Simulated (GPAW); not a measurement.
The O K edge of atom 5 in BaMnO3 (P6_3mc), with 2 Mn at 1.91 Å (bent, 80°, site symmetry m), was computed in 3 ways: excited-electron core hole (neutral cell), full core hole (charged cell) and no core hole. Program and functional: GPAW, LDA + U, Gaussian full width 0.9 eV up to 4 eV, rising linearly to 3.5 eV at 25 eV; cells of 10 atoms.

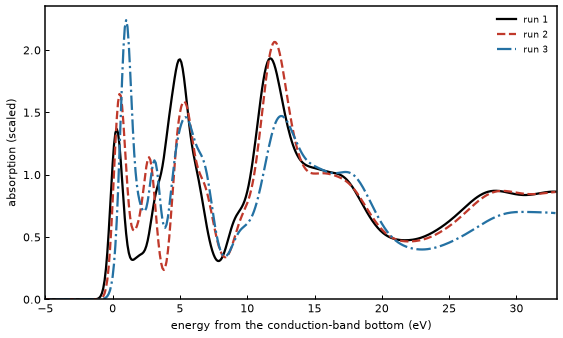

Each run is counted from its own lowest empty level or Fermi level and scaled to a mean of 1 over its first 20 eV.

Q: Which run is which?

Run 1: excited-electron core hole (neutral cell) (area from −2 to 6 eV 6.5, main maxima 0.3 eV (1.37), 5.0 eV (1.93) and 11.7 eV (1.93)). Run 2: full core hole (charged cell) (area from −2 to 6 eV 6.1, main maxima 0.5 eV (1.65), 2.7 eV (1.14), 5.3 eV (1.59) and 12.0 eV (2.06)). Run 3: no core hole (area from −2 to 6 eV 6.8, main maxima 1.0 eV (2.24), 3.1 eV (1.12), 5.4 eV (1.46) and 12.5 eV (1.47)). With each curve scaled to its own mean, the area from −2 to 6 eV with the hole is 6.5 against 6.8, and the centre of weight from −1 to 20 eV moves by +0.2 eV (first and strongest maxima below 20 eV: 1.0 eV (2.24), 5.4 eV (1.46) and 12.5 eV (1.47) without the hole, 0.3 eV (1.37), 5.0 eV (1.93) and 11.7 eV (1.93) with it); the shape changes all the same, by 43 % r.m.s.

Wall times in the study that this comes from, which may hold more runs than are used here (GPAW, LDA+U, spin-polarised, BaMnO3, 10 atoms, k-mesh 3×3×3, cutoff 500 eV), all on 4 MPI ranks of AMD EPYC 9R14 (Zen 4), shared host:

| run | spectrum's k-mesh | empty bands | core hole | wall time |
| --- | --- | --- | --- | --- |
| SCF | – | – | – | 30 s |
| core-level spectrum | 3×3×3 | 95 | – | 64 s |
| core-level spectrum | 3×3×3 | 95 | FCH | 70 s |
| core-level spectrum | 3×3×3 | 95 | XCH | 2.1 min |

[Hosts, paths, dates, database ids (printed as entryN), source tags and the programs' standing remarks are cut or masked in the printed files.]

[Lists of maxima count a maximum above −3 eV only where it reaches 4 % of the highest in the window and stands out from its surroundings by 2 % of it (1.5 % where it reaches 55 %); shoulders and weaker maxima are passed over, and of the rest the first, up to two pre-edge ones and the few strongest are named.]
